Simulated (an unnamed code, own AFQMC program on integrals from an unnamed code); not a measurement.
**SiNH2 (doublet): AFQMC on the coupled-cluster ladder at scale of all distances = 1.274, cc-pVDZ**

How near does AFQMC come to the top of the ladder for SiNH2 (doublet)?

Program: unnamed code, Gaussian basis, and an in-house AFQMC program on its integrals; all values are calculated. Level of theory: cc-pVDZ, frozen cores. These are calculated values, not measurements.

The runs, in order: PBE (unrestricted); r2SCAN (unrestricted); PBE0 (unrestricted); B3LYP (unrestricted); wB97M-V (unrestricted); B2PLYP (unrestricted); CCSD(T) on ROHF; CCSDT(Q) on ROHF; Phaseless AFQMC, CISD trial on ROHF; CCSD(T) on UHF; CCSDT(Q) on UHF; Phaseless AFQMC, CISD trial on UHF.

## 1. What is computed

The geometry derives from a PBE0/def2-TZVP stationary point (not a proven minimum). All distances are scaled together.

4 atoms, charge 0, spin multiplicity 2.

Atoms are counted from 1 here; the program's logs count them from 0.

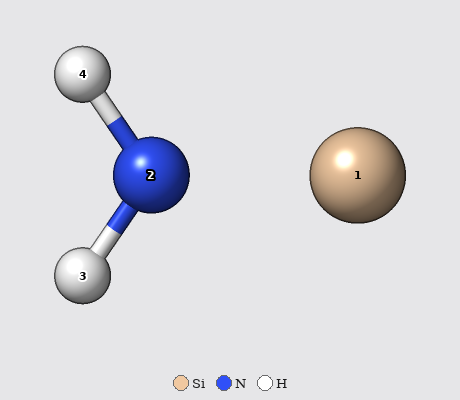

The structure; silicon light orange, nitrogen blue, hydrogen white; atoms are numbered from 1 in the order of the file.

## 2. PBE (unrestricted)

Contents of in.yaml:

```yaml
crystal:
  periodic: [false, false, false]
  atoms:
    - {symbol: Si, position_ang: [0.000000, 0.000000, 0.822407]}
    - {symbol: N, position_ang: [0.000000, 0.000000, -1.350359]}
    - {symbol: H, position_ang: [0.000000, 1.063780, -2.075345]}
    - {symbol: H, position_ang: [0.000000, -1.063781, -2.075345]}
basis:
  gaussian: {orbitals: cc-pVDZ}
magnetization: {spin_polarized: true, initial_magnetization: 1}
hamiltonian: {xc: {name: PBE}}
output: {orbitals: {seedname: orbitals}}
```

On the command line:

```bash
$ dft run in.yaml --threads 1 --pin off --events-out ev --progress --plain --max-ram 1382MiB
```

The program printed:

```text
Functional definition: PBE
  name "PBE"
  cite "Perdew, Burke & Ernzerhof, Phys. Rev. Lett. 77, 3865 (1996) doi:10.1103/PhysRevLett.77.3865"
  parent pbe
  parameter kappa = 0.804
  parameter beta = 0.06672455060314922
  exchange = pbe_x(kappa = kappa, mu = beta*pi^2/3)
  correlation = pbe_c(beta = beta)
552 factors; their error is unknown
mean field evaluation 1: about -9381.9008 eV, gradient 4.1e1 eV
mean field evaluation 2: about -9292.6874 eV, gradient 1.0e2 eV
mean field evaluation 4: about -9384.6576 eV, gradient 2.7e1 eV
mean field evaluation 8: about -9390.1860 eV, gradient 6.3e-2 eV
mean field evaluation 16: about -9390.1686 eV, gradient 3.7e-5 eV
mean field evaluation 32: about -9390.0322 eV, gradient 3.6e0 eV
mean field -9390.16862069 eV, -345.0823319255 hartree, gradient 3.8e-5 eV, S^2 0.774785; 6 other end points of the search recorded, 0 dependent functions left out
reference -9390.16864857 eV, -345.0823329499 hartree; 12, 11 occupied and 30, 31 virtual orbitals, 552 factors
Total energy: -9390.16864857 eV, -345.0823329499 hartree
```

It took 1.4 s on 1 thread of Intel Xeon Platinum 8488C (Sapphire Rapids), shared host.

From the report: ⟨S²⟩ of the determinant 0.775 (pure doublet: 0.75).

## 3. r2SCAN (unrestricted)

Changes to in.yaml since step 2:

```diff
@@ -10,3 +10,2 @@
 magnetization: {spin_polarized: true, initial_magnetization: 1}
-hamiltonian: {xc: {name: PBE}}
-output: {orbitals: {seedname: orbitals}}
+hamiltonian: {xc: {name: r2SCAN}}
```

The command is unchanged.

The program printed:

```text
Functional definition: r2SCAN
  name "r2SCAN"
  cite "Furness, Kaplan, Ning, Perdew & Sun, J. Phys. Chem. Lett. 11, 8208 (2020) doi:10.1021/acs.jpclett.0c02405"
  cite "Furness, Kaplan, Ning, Perdew & Sun, J. Phys. Chem. Lett. 11, 9248 (2020) doi:10.1021/acs.jpclett.0c03077"
  parent r2scan
  parameter k0 = 0.174
  parameter k1 = 0.065
  parameter a1 = 4.9479
  exchange = r2scan_x(k0 = k0, k1 = k1, a1 = a1)
  correlation = r2scan_c
552 factors; their error is unknown
mean field evaluation 1: about -9387.0835 eV, gradient 3.8e1 eV
mean field evaluation 2: about -9313.9538 eV, gradient 9.3e1 eV
mean field evaluation 4: about -9392.1583 eV, gradient 1.6e1 eV
mean field evaluation 8: about -9394.1083 eV, gradient 7.6e-2 eV
mean field evaluation 16: about -9394.0954 eV, gradient 3.4e-3 eV
mean field evaluation 32: about -9393.2798 eV, gradient 4.9e-5 eV
mean field -9394.09537269 eV, -345.2266373997 hartree, gradient 8.2e-6 eV, S^2 0.787141; 6 other end points of the search recorded, 0 dependent functions left out
reference -9394.09538232 eV, -345.2266377539 hartree; 12, 11 occupied and 30, 31 virtual orbitals, 552 factors
Total energy: -9394.09538232 eV, -345.2266377539 hartree
```

It took 2.9 s on 1 thread of Intel Xeon Platinum 8488C (Sapphire Rapids), shared host.

From the report: ⟨S²⟩ of the determinant 0.787 (pure doublet: 0.75).

## 4. PBE0 (unrestricted)

Changes to in.yaml since step 3:

```diff
@@ -10,2 +10,3 @@
 magnetization: {spin_polarized: true, initial_magnetization: 1}
-hamiltonian: {xc: {name: r2SCAN}}
+hamiltonian: {xc: {name: PBE0}}
+output: {orbitals: {seedname: orbitals}}
```

The command is unchanged.

The program printed, shortened:

```text
Functional definition: PBE0
  name "PBE0"
  cite "Adamo & Barone, J. Chem. Phys. 110, 6158 (1999) doi:10.1063/1.478522"
  cite "Perdew, Burke & Ernzerhof, Phys. Rev. Lett. 77, 3865 (1996) doi:10.1103/PhysRevLett.77.3865"
  parent pbe
[...]
409 factors; integrals over basis functions are off by at most 1.3e-3 eV
[...]
mean field -9390.50964893 eV, -345.0948644820 hartree, gradient 1.4e-5 eV, S^2 0.792904; 3 other end points of the search recorded, 0 dependent functions left out
reference -9390.50967013 eV, -345.0948652612 hartree; 12, 11 occupied and 30, 31 virtual orbitals, 409 factors
Total energy: -9390.50967013 eV, -345.0948652612 hartree
```

Wall time 1.1 s (1 thread of Intel Xeon Platinum 8488C (Sapphire Rapids), shared host).

From the report: ⟨S²⟩ of the determinant 0.793 (pure doublet: 0.75).

## 5. B3LYP (unrestricted)

Changes to in.yaml since step 4:

```diff
@@ -10,3 +10,2 @@
 magnetization: {spin_polarized: true, initial_magnetization: 1}
-hamiltonian: {xc: {name: PBE0}}
-output: {orbitals: {seedname: orbitals}}
+hamiltonian: {xc: {name: B3LYP}}
```

Same command.

The program printed, shortened:

```text
Functional definition: B3LYP
  name "B3LYP"
  cite "Stephens, Devlin, Chabalowski & Frisch, J. Phys. Chem. 98, 11623 (1994) doi:10.1021/j100096a001"
  cite "Becke, Phys. Rev. A 38, 3098 (1988) doi:10.1103/PhysRevA.38.3098"
  cite "Lee, Yang & Parr, Phys. Rev. B 37, 785 (1988) doi:10.1103/PhysRevB.37.785"
  cite "Vosko, Wilk & Nusair, Can. J. Phys. 58, 1200 (1980) doi:10.1139/p80-159"
[...]
409 factors; integrals over basis functions are off by at most 1.3e-3 eV
[...]
mean field -9396.31494594 eV, -345.3082052123 hartree, gradient 1.7e-5 eV, S^2 0.770577; 3 other end points of the search recorded, 0 dependent functions left out
reference -9396.31513200 eV, -345.3082120497 hartree; 12, 11 occupied and 30, 31 virtual orbitals, 409 factors
Total energy: -9396.31513200 eV, -345.3082120497 hartree
```

It took 1.1 s on 1 thread of Intel Xeon Platinum 8488C (Sapphire Rapids), shared host.

From the report: ⟨S²⟩ of the determinant 0.771 (pure doublet: 0.75).

## 6. wB97M-V (unrestricted)

Changes to in.yaml since step 5:

```diff
@@ -10,2 +10,3 @@
 magnetization: {spin_polarized: true, initial_magnetization: 1}
-hamiltonian: {xc: {name: B3LYP}}
+hamiltonian: {xc: {name: wB97M-V}}
+output: {orbitals: {seedname: orbitals}}
```

Same command.

The program printed, shortened:

```text
Functional definition: wB97M-V
  name "wB97M-V"
  cite "Mardirossian & Head-Gordon, J. Chem. Phys. 144, 214110 (2016) doi:10.1063/1.4952647"
  cite "Becke, J. Chem. Phys. 107, 8554 (1997) doi:10.1063/1.475007"
  cite "Vydrov & Van Voorhis, J. Chem. Phys. 133, 244103 (2010) doi:10.1063/1.3521275"
  # Of w^i u^j: cxij and so on, Table III.
[...]
  gx(w, u) = 1 - cx + cx01*u + cx10*w
  gss(w, u) = css00 + css04*u^4 + css10*w + css20*w^2 + css43*w^4*u^3
  gos(w, u) = cos00 + cos10*w + (cos20 + cos21*u)*w^2 + (cos60 + cos61*u)*w^6
[...]
      + integral(e_c_pw_mod_opposite_spin*gos(b97_w_opposite, b97_u_opposite)) + vv10(b, c)
409 factors; integrals over basis functions are off by at most 1.3e-3 eV
133 factors; integrals over basis functions are off by at most 1.7e-5 eV
[...]
mean field -9394.37880836 eV, -345.2370534685 hartree, gradient 4.3e-6 eV, S^2 0.763583; 3 other end points of the search recorded, 0 dependent functions left out
reference -9394.37883956 eV, -345.2370546150 hartree; 12, 11 occupied and 30, 31 virtual orbitals, 409 factors
Total energy: -9394.37883956 eV, -345.2370546150 hartree
```

Run time: 3.9 s. Hardware: 1 thread of Intel Xeon Platinum 8488C (Sapphire Rapids), shared host.

From the report: ⟨S²⟩ of the determinant 0.764 (pure doublet: 0.75).

## 7. B2PLYP (unrestricted)

Changes to in.yaml since step 6:

```diff
@@ -10,3 +10,3 @@
 magnetization: {spin_polarized: true, initial_magnetization: 1}
-hamiltonian: {xc: {name: wB97M-V}}
-output: {orbitals: {seedname: orbitals}}
+hamiltonian: {xc: {name: B2PLYP}}
+correlation: {electrons: outside_noble_gas}
```

Same command.

The program printed, shortened:

```text
Functional definition: B2PLYP
  name "B2PLYP"
  cite "Grimme, J. Chem. Phys. 124, 034108 (2006) doi:10.1063/1.2148954"
  cite "Becke, Phys. Rev. A 38, 3098 (1988) doi:10.1103/PhysRevA.38.3098"
  cite "Lee, Yang & Parr, Phys. Rev. B 37, 785 (1988) doi:10.1103/PhysRevB.37.785"
[...]
409 factors; integrals over basis functions are off by at most 1.3e-3 eV
[...]
mean field -9388.23900075 eV, -345.0114197008 hartree, gradient 7.9e-6 eV, S^2 0.784558; 6 other end points of the search recorded, 0 dependent functions left out
6 core orbitals not correlated: weight in the atoms' cores, before any rotation towards them, 1.000 or more for the frozen orbitals, at most 0.000 for the correlated occupied ones
reference -9388.23911831 eV, -345.0114240210 hartree; 6, 5 occupied and 30, 31 virtual orbitals, 409 factors
second order -9.43415642 eV of doubles, -0.00000000 eV of singles
Total energy: -9390.78634055 eV, -345.1050327115 hartree
```

Run time: 2.2 s. Hardware: 1 thread of Intel Xeon Platinum 8488C (Sapphire Rapids), shared host.

From the report: ⟨S²⟩ of the determinant 0.785 (pure doublet: 0.75).

## 8. CCSD(T) on ROHF

Changes to in.yaml since step 7:

```diff
@@ -9,4 +9,3 @@
   gaussian: {orbitals: cc-pVDZ}
-magnetization: {spin_polarized: true, initial_magnetization: 1}
-hamiltonian: {xc: {name: B2PLYP}}
-correlation: {electrons: outside_noble_gas}
+magnetization: {spin_polarized: false, initial_magnetization: 1}
+correlation: {method: ccsd_t, electrons: outside_noble_gas, hamiltonian_folder: ham}
```

Same command.

The program printed, shortened:

```text
Functional definition: HF
  name "HF"
  cite "Fock, Z. Phys. 61, 126 (1930) doi:10.1007/BF01340294"
  parent pbe
[...]
409 factors; integrals over basis functions are off by at most 1.3e-3 eV
[...]
mean field -9370.78770126 eV, -344.3700962733 hartree, gradient 6.4e-6 eV, S^2 0.750000; 10 other end points of the search recorded, 0 dependent functions left out
[...]
determinant -9370.78770126 eV, -344.3700962733 hartree, with singles and doubles -9378.75025612 eV, -344.6627147672 hartree
determinant -9370.28551935 eV, -344.3516414284 hartree, with singles and doubles -9378.02767802 eV, -344.6361605116 hartree
determinant -9368.72326515 eV, -344.2942296455 hartree, with singles and doubles -9376.10220031 eV, -344.5654005110 hartree
determinant -9367.74718018 eV, -344.2583591847 hartree, with singles and doubles -9376.20563591 eV, -344.5692016993 hartree
unrestricted determinant -9371.02956827 eV, -344.3789847221 hartree, S^2 1.5828
6 core orbitals not correlated: weight in the atoms' cores, before any rotation towards them, 1.000 or more for the frozen orbitals, at most 0.000 for the correlated occupied ones
reference -9370.78770126 eV, -344.3700962733 hartree; 6, 5 occupied and 30, 31 virtual orbitals, 409 factors
second order -7.14336394 eV of doubles, -0.06577633 eV of singles
cycle   1  -7.96023701 eV  change    2.3e-3 eV  update   4.2e-3
[...]
cycle  10  -7.96319313 eV  change   -3.7e-6 eV  update   1.3e-5
perturbative correction -0.38951989 eV, -0.0143145918 hartree
Total energy: -9379.14041428 eV, -344.6770528151 hartree
```

Run time: 3.8 s. Hardware: 1 thread of Intel Xeon Platinum 8488C (Sapphire Rapids), shared host.

From the report: correlation -8.3527 eV; T1 0.052; largest double amplitude 0.09.

This run also writes the integrals to the folder ham.

## 9. CCSDT(Q) on ROHF

Changes to in.yaml since step 8:

```diff
@@ -10,2 +10,2 @@
 magnetization: {spin_polarized: false, initial_magnetization: 1}
-correlation: {method: ccsd_t, electrons: outside_noble_gas, hamiltonian_folder: ham}
+correlation: {method: ccsdt_q, electrons: outside_noble_gas}
```

Launched as before.

The program printed, shortened:

```text
Functional definition: HF
  name "HF"
  cite "Fock, Z. Phys. 61, 126 (1930) doi:10.1007/BF01340294"
  parent pbe
[...]
791 factors; integrals over basis functions are off by at most 1.4e-7 eV
[...]
mean field -9370.78775534 eV, -344.3700982608 hartree, gradient 5.6e-6 eV, S^2 0.750000; 10 other end points of the search recorded, 0 dependent functions left out
[...]
determinant -9370.78775534 eV, -344.3700982608 hartree, with singles and doubles -9378.75030980 eV, -344.6627167397 hartree
determinant -9370.28558542 eV, -344.3516438565 hartree, with singles and doubles -9378.02774743 eV, -344.6361630627 hartree
determinant -9368.72331254 eV, -344.2942313869 hartree, with singles and doubles -9376.10225677 eV, -344.5654025860 hartree
determinant -9367.74724801 eV, -344.2583616774 hartree, with singles and doubles -9376.20570140 eV, -344.5692041059 hartree
unrestricted determinant -9371.02961836 eV, -344.3789865627 hartree, S^2 1.5828
6 core orbitals not correlated: weight in the atoms' cores, before any rotation towards them, 1.000 or more for the frozen orbitals, at most 0.000 for the correlated occupied ones
reference -9370.78775534 eV, -344.3700982608 hartree; 6, 5 occupied and 30, 31 virtual orbitals, 791 factors
second order -7.14339087 eV of doubles, -0.06577649 eV of singles
cycle   1  -7.40419398 eV  change   -1.9e-1 eV  update   1.5e-1
[...]
cycle  26  -8.38950451 eV  change    2.8e-7 eV  update   8.4e-7
perturbative correction -0.04301924 eV, -0.0015809277 hartree
Total energy: -9379.22027909 eV, -344.6799877925 hartree
```

Wall time 18 s (1 thread of Intel Xeon Platinum 8488C (Sapphire Rapids), shared host); peak memory 0.33 GiB.

From the report: correlation -8.4325 eV; T1 0.060; largest double amplitude 0.14.

(Continued in part 2 of 2.)
